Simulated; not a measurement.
# Infrared and Raman lines of LiBr

LiBr in the hexagonal space group P6₃mc, with a = 4.042 Å and c = 6.480 Å. Zone-centre modes computed with LDA by linear response (a plane-wave cutoff of 898 eV and 6 × 6 × 4 k-points). Each line is drawn with a width of 12 cm⁻¹, chosen for the plot; the lines are those of transverse modes, and the longitudinal ones of polar modes lie higher.

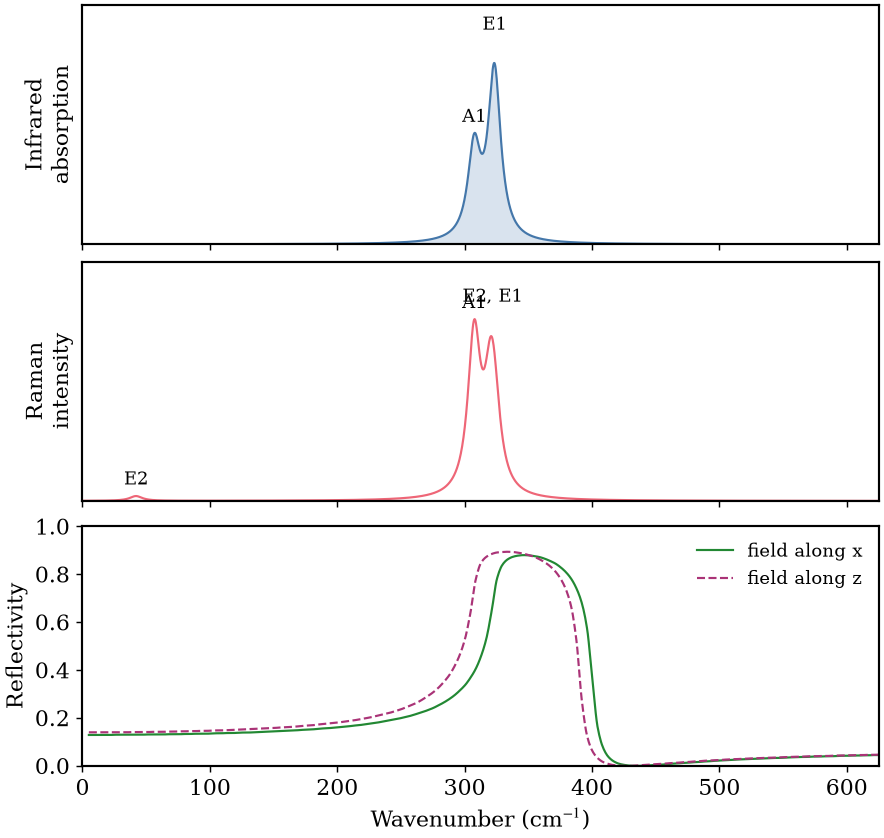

## Read from the plot

1. At which wavenumber is the strongest infrared line?
2. How many lines does the infrared spectrum show, counting those above 3 % of the strongest?
3. Is there a mode that shows in both spectra, and what does that say about the crystal?

## Answers

1. 323.4 cm⁻¹.
2. Two, although there are 9 optical modes at the zone centre.
3. Yes, at 308 and 323 cm⁻¹, so the crystal has no centre of inversion.

With the field along x more than 80 % of the light is reflected from about 325 to 380 cm⁻¹: the reststrahlen band. The reflectivity treats each mode as an oscillator whose damping is assumed to be 2 % of its frequency.

LiBr normally takes another structure (Fm3̄m).

Cost of the run (DFPT phonons and Raman tensors, LDA, LiBr, 4 atoms, k-mesh 6×6×4, cutoff 898 eV): 87 s of wall time on 8 threads of Arm Neoverse V2, shared host.
